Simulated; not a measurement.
# Sc_i (4-fold void) (+2) in a 56-atom cell of MgSc2S4 (Fd-3m), part 2 of 2

How does the lattice of MgSc2S4 (Fd-3m) respond to Sc_i (4-fold void) at charge +2, and which states lie at the filling edge? The model is a cell of 56 host atoms with 1 Sc put in.

Plane-wave PAW DFT, PBEsol; relaxation and single points of a defect supercell at fixed charge in a uniform background.

So far: The starting structure; Relaxation, PBEsol.

## (3) Single point

Level of this step: plane-wave PAW DFT, PBEsol; single point of a charged defect supercell on the structure relaxed with PBEsol.

The relaxed structure is kept and the sampling changed to a 2×2×2 shifted mesh. This run also reports how far each state near the gap is spread, and the spin density at the nuclei.

The sampling is now a 2×2×2 shifted mesh.

Contents of qp2_M1.point/input.yaml:

```yaml
crystal:
  checkpoint: "../qp2_M1.relax.run"
  host: checkpoint
total_charge: 2
basis:
  ecutwfc: 420
  xc_grid: 2
hamiltonian:
  xc: pbesol
kpoints:
  mp_grid: { grid: [2, 2, 2], shift: [0.5, 0.5, 0.5] }
magnetization:
  spin_polarized: true
  initial_magnetization: 1
  spin_locking: { lock_magnetization: hard }
scf:
  occupations: { method: fermi_dirac, width: 0.01 }
  max_iter: 60
output:
  forces: true
  eigenvalues: true
  charged_corrections:
    epsilon: 6.61
    static_epsilon: 15.67
    defect_position: [0.161988, 0.125, 0.088012]
  eigenstates: { localisation: true }
  populations: true
  efg: {}
checkpoint:
  read: "../qp2_M1.relax.run"
  write: "../qp2_M1.point.run"
  compress: false
  write_wavefunctions: false
  write_every: 100000
```

Run with:

```bash
$ dft run input.yaml --threads 4 --pin off --max-ram 14131MiB --backend cpu --events-out ev --progress --plain --runs-dir out
```

Numbers of over 12 decimals in the logs are rounded to 6 here.

The program printed:

```text
[...]
crystal.checkpoint: the structure is that of <dir>, a `relax` run, at its step 7: its result, under pbesol at a charge of 2 e; 57 atoms read, 0 with a starting moment; crystal.structure_sha256 for this input is
[...]
Crystal: 57 atoms, lattice volume = 1184.527 Å³
Basis set: ecut = 420 eV, 23031 PW (Γ), exchange–correlation on 144×144×144 points (8 copies of the dense FFT grid, shifted against one another)
Bands: 286, of which v1, the nominal top of the filled ones, is band 229 counted from 1 (228 counted from 0)
Symmetry: 1 space group operations
[...]
k-points: 4 of 8 (time reversal used)
[...]
Starting moments: Σ|m| = 1 μB on 57 of 57 sites; this step starts from the density that it was given
[...]
SCF iter   8: F=-79624.726656 eV  HF=-79624.726656 eV  |F-HF|=2.10e-9  |Δ(HF+E_count)|=   1.91e-8  Δρ=2.73e-7 (↑2.73e-7 ↓2.60e-7)  dr2=5.69e-9  dr2_m=3.23e-11  M=1.000 μB ∫|m|=1.089 μB  ethr=1.32e-11  ⟨swp⟩=3.0  Hψ=5197  notcnv=0
SCF 1 converged in 8 iterations: F = -79624.726656 eV  dr2 = 5.69e-9
[...]
SCF converged after 8 iterations
Stability checked in part: among states of this total moment the steps that led to this state did not find it unstable. No probe was made; neither looks for a lower state of another moment (fixed_total_moment; see scf.lower_state_search)
Magnetization: 1.0000 μB (229.0000 up, 228.0000 down)
Absolute magnetization: 1.0884 μB (∫|ρ↑−ρ↓|, with the PAW one-centre terms)
[...]
Per-site moments (μB) at R_I (Å): [(0.00875456, 0.931335), (0.00264146, 0.996204), (0.00265727, 0.996655), [... 54 left out ...]
Free energy (F): -79624.726656 eV
[...]
Internal energy: -79624.726656 eV  (E = F + TS)
E sigma→0 (E₀):  -79624.726656 eV
Fermi energy:    7.689785 (↑ 7.777042, ↓ 6.937856) eV
[...]
--- Forces (eV/Å), atoms counted from 1 ---
  atom   1  Mg     0.00265087    -0.00308472    -0.01156274
  atom   2  Mg    -0.00258301    -0.00344370    -0.00391244
  [... 2 atoms left out ...]
  atom   5  Mg     0.01070296     0.01197659    -0.00963403
  [... 11 atoms left out ...]
  atom  17  Sc    -0.00149133    -0.00163578    -0.00338488
  [... 7 atoms left out ...]
  atom  25  S      0.00647738     0.00397514     0.00918314
  [... 9 atoms left out ...]
  atom  35  S     -0.00763465    -0.00502101    -0.00409352
  [... 1 atom left out ...]
  atom  37  S      0.00050159     0.00217305     0.00863356
  [... 8 atoms left out ...]
  atom  46  S     -0.00897344    -0.00285831    -0.00526039
  [... 2 atoms left out ...]
  atom  49  S     -0.01009578    -0.00656237    -0.00441436
  [... 3 atoms left out ...]
  atom  53  S      0.00230081    -0.00052120     0.00651621
  [... 3 atoms left out ...]
  atom  57  Sc    -0.01068866     0.00064862     0.01731360
  max |Σ_I F_I| component: 7.91e-6 eV/Å
--- PAW observables at the nuclei: V_zz in 10²¹ V/m², potentials from the cell's mean, atoms counted from 1 ---
  atom   1  Mg V_zz =    -2.864896   η = 0.0315   by run symmetry: allowed
            electrostatic potential = -1100.753469 V   contact ρ = 7763.917392 e/Å³   contact ρ_s (e/Å³): all electrons +0.242018, valence +0.242157
  [... 6 lines on atoms farther from the defect left out ...]
  atom   5  Mg V_zz =    -2.862393   η = 0.0411   by run symmetry: allowed
[...]
atom  17  Sc V_zz =    -1.204975   η = 0.0396   by run symmetry: allowed
[...]
atom  25  S  V_zz =    +3.065326   η = 0.6831   by run symmetry: allowed
[...]
atom  35  S  V_zz =    +3.092246   η = 0.6850   by run symmetry: allowed
[...]
atom  37  S  V_zz =    +3.094265   η = 0.6903   by run symmetry: allowed
[...]
atom  46  S  V_zz =    +3.085569   η = 0.6848   by run symmetry: allowed
[...]
atom  49  S  V_zz =    +3.056654   η = 0.6860   by run symmetry: allowed
[...]
atom  53  S  V_zz =    +3.078469   η = 0.6830   by run symmetry: allowed
[...]
atom  57  Sc V_zz =    -1.278013   η = 0.0063   by run symmetry: allowed
[...]
--- Charged-cell corrections in eV (Makov–Payne, q = +2.000 e, ε = 6.610 of the electrons, 15.670 with the ions) ---
[...]
E_corr1          = +1.168343  (monopole, q²α_M/2εL)
  F Makov-Payne    = n/a  (the rows are of the electrons' constant alone; dft place-levels tells what screens the charge)
[...]
--- Band table (eV; the first three rows and the last of 8) ---
[...]
[... further k-points left out ...]
--- Löwdin populations: 57 sites ---
  site symbol       q [e]    m [muB]
     0     Mg      8.5324     0.0032
     1     Mg      8.5534     0.0046
  [... 2 atoms left out ...]
     4     Mg      8.5324     0.0032
  [... 11 atoms left out ...]
    16     Sc     10.1765     0.0497
  [... 7 atoms left out ...]
    24      S      6.6261     0.0009
  [... 9 atoms left out ...]
    34      S      6.6295     0.0008
  [... 1 atom left out ...]
    36      S      6.6307     0.0008
  [... 8 atoms left out ...]
    45      S      6.6283     0.0008
  [... 2 atoms left out ...]
    48      S      6.6253     0.0009
  [... 3 atoms left out ...]
    52      S      6.6271     0.0008
  [... 3 atoms left out ...]
    56     Sc     10.4080     0.3890
  spilling = 0.004938 (of n_electrons = 457.000000)
```

It took 3.6 min on 4 threads of Arm Neoverse V1, shared host; peak memory 6.4 GiB.

Under PBEsol at a 2×2×2 shifted mesh the largest force component on this structure is 0.03 eV/Å.

From eigenstates.tsv, first k-point; energies on the run's zero. The participation number counts the atoms that a state is spread over, of 57; bands count from 0.

| spin | band | energy (eV) | occupation | participation | largest share on | share |
| --- | --- | --- | --- | --- | --- | --- |
| down | 222 | 5.638 | 1.00 | 28.9 | S32 | 0.07 |
| down | 223 | 5.638 | 1.00 | 28.9 | S32 | 0.07 |
| down | 224 | 5.692 | 1.00 | 15.8 | S36 | 0.10 |
| down | 225 | 5.811 | 1.00 | 31.3 | S30 | 0.05 |
| down | 226 | 6.044 | 1.00 | 36.8 | S32 | 0.04 |
| down | 227 | 6.044 | 1.00 | 36.8 | S32 | 0.04 |
| down | 228 | 7.770 | 0.00 | 20.1 | Sc57 | 0.16 |
| down | 229 | 8.010 | 0.00 | 23.1 | Sc57 | 0.12 |
| down | 230 | 8.011 | 0.00 | 23.1 | Sc57 | 0.12 |
| down | 231 | 8.305 | 0.00 | 31.0 | Sc12 | 0.05 |
| down | 232 | 8.305 | 0.00 | 31.0 | Sc21 | 0.05 |
| up | 223 | 5.633 | 1.00 | 28.9 | S32 | 0.07 |
| up | 224 | 5.690 | 1.00 | 15.8 | S36 | 0.10 |
| up | 225 | 5.808 | 1.00 | 31.3 | S30 | 0.05 |
| up | 226 | 6.041 | 1.00 | 36.7 | S32 | 0.04 |
| up | 227 | 6.041 | 1.00 | 36.7 | S32 | 0.04 |
| up | 228 | 7.537 | 1.00 | 11.2 | Sc57 | 0.27 |
| up | 229 | 7.968 | 0.00 | 20.5 | Sc57 | 0.14 |
| up | 230 | 7.969 | 0.00 | 20.5 | Sc57 | 0.14 |
| up | 231 | 8.283 | 0.00 | 30.6 | Sc17 | 0.05 |
| up | 232 | 8.284 | 0.00 | 30.6 | Sc21 | 0.06 |
| up | 233 | 8.389 | 0.00 | 31.5 | Sc12 | 0.08 |

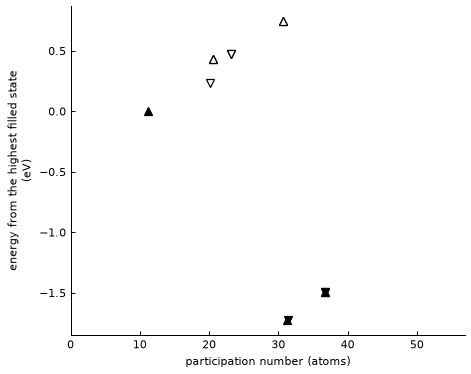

States next to the filling edge at the first k-point: energy against spread. Filled marks are occupied, open marks empty; triangles up and down are the spins.

Under PBEsol at the first k-point of a 2×2×2 shifted mesh, the highest filled state is spin up, spread over 11 of 57 atoms, and the lowest empty one, 0.23 eV above it, is spin down, spread over 20 of 57 atoms.

Löwdin populations of the atoms near the centre, and their excess over far atoms of the same element, which can also hold differences between inequivalent host sites (the log counts sites from 0):

| atom | distance from the centre (Å) | electrons | excess |
| --- | --- | --- | --- |
| Sc57 | 0.53 | 10.408 | 0.254 |
| S25 | 2.26 | 6.626 | -0.051 |
| S49 | 2.27 | 6.625 | -0.052 |
| S46 | 2.67 | 6.628 | -0.049 |
| S53 | 2.67 | 6.627 | -0.050 |
| Mg5 | 2.82 | 8.532 | -0.021 |
| Mg1 | 2.83 | 8.532 | -0.021 |
| S37 | 3.02 | 6.631 | -0.046 |

The largest moments in the atoms' spheres: Sc57 0.24, Sc9 0.03, Sc11 0.03, Sc10 0.03, Sc17 0.03, Sc21 0.03 μB.

Isotropic hyperfine couplings from the contact spin densities (Fermi contact term with core polarisation, no dipolar part), the largest:

| atom | isotope | distance from the centre (Å) | contact spin density (e/Å³) | A (MHz) |
| --- | --- | --- | --- | --- |
| Sc57 | 45Sc | 0.53 | 0.0909 | 14.6 |
| Mg1 | 25Mg | 2.83 | 0.242 | -9.8 |
| Mg5 | 25Mg | 2.82 | 0.241 | -9.8 |
| Mg4 | 25Mg | 5.43 | 0.104 | -4.2 |
| Mg6 | 25Mg | 5.43 | 0.104 | -4.2 |
| Mg7 | 25Mg | 5.80 | 0.104 | -4.2 |
| Mg3 | 25Mg | 5.78 | 0.103 | -4.2 |
| Mg2 | 25Mg | 6.13 | 0.103 | -4.2 |
| Mg8 | 25Mg | 6.13 | 0.103 | -4.2 |
| Sc17 | 45Sc | 3.22 | -0.0194 | -3.1 |

## (4) What came out

```
charge                                                                 : +2
total moment                                                           : 1.00 μB, locked in the input
energy gained in the first finished relaxation of this state as set up : 3.79 eV, from the start as set up
largest displacement from the places given at the start                : 0.54 Å
neighbours of Sc57                                                     : S 2.61, S 2.61, S 2.62, S 2.62, S 2.62, S 2.62 Å
highest filled state at the first k-point                              : spin up, spread over 11 of 57 atoms
lowest empty state at the first k-point                                : 0.23 eV above it, spin down, spread over 20 of 57 atoms
largest contact hyperfine coupling                                     : 14.6 MHz (45Sc, Sc57)
```

At charge +2 the cell relaxes by 3.79 eV from its start (a figure that depends in part on that start) in its first finished relaxation; after the last one (PBEsol) atoms stand up to 0.54 Å from the places given at the start; at the first k-point the highest filled state is spread over 11 of 57 atoms and the lowest empty one lies 0.23 eV above it. The energy fell by 3.787 eV from the randomly displaced start; against the sites as typed, Sc57 ends farthest off, by 0.54 Å, once the mean shift is taken out. What this leaves open: PBEsol makes the gap too small and tends to spread out bound carriers.

[Logs are printed without paths, hosts, clocks, repeated set-up lines and the standing remarks that a program may print on its own settings, such as how far it seeks lower states.]

[Hosts, paths, dates, database ids (printed as entryN), source tags and the programs' standing remarks are cut or masked in the printed files.]

[A defect's name tells the site on which it was built; relaxed atoms can leave that site.]

[For some hosts the program warned that the k-mesh of the response run may be too coarse for force constants and the static dielectric constant; such warnings are not shown here.]
